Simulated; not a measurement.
# HgBr₂: density of states by element and shell

HgBr₂ in the orthorhombic space group Cmc2₁, with a = 4.628 Å, b = 6.802 Å and c = 12.476 Å. Computed with r²SCAN (a plane-wave cutoff of 500 eV and 8 × 8 × 4 k-points); the density of states was taken on 10 × 10 × 4 k-points. The curves are smoothed (Gaussian, σ = 0.1 eV). Zero is the top of the valence band. Much of the empty weight without a curve is what the projection leaves unassigned; the run counts them as Hg 6p, though other empty shells have a part in them.

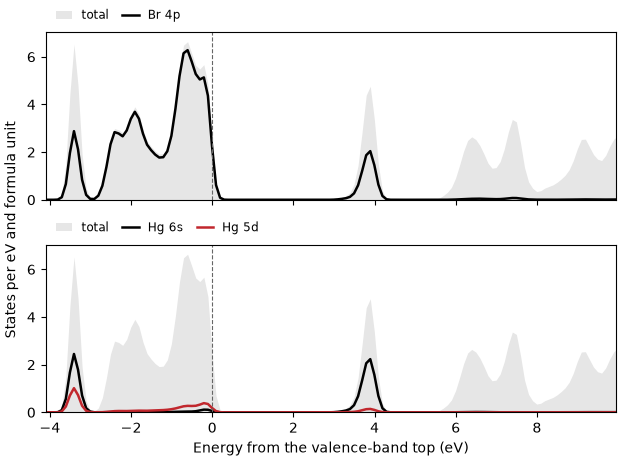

At the top of the valence band, within 1 eV of its edge, the states are almost purely Br 4p (93 %). Above the gap of 3.0 eV, the first 1.5 eV of empty states are a mix of Hg 6s (47 %) and Br 4p (43 %). The highest peak of filled states in the plot, at about −0.6 eV, is nearly all Br 4p (94 %).

r²SCAN as a rule gives too small a gap. Spin–orbit coupling is left out; it splits the Hg 5d level in two, over 1 eV apart.

Cost of the run (SCF, fields at the nuclei and DOS, r2SCAN, HgBr2, 6 atoms, k-mesh 8×8×4, cutoff 500 eV, dense mesh 10×10×4): 40 s of wall time on 4 threads of AMD EPYC 7B13 (Zen 3), shared host.
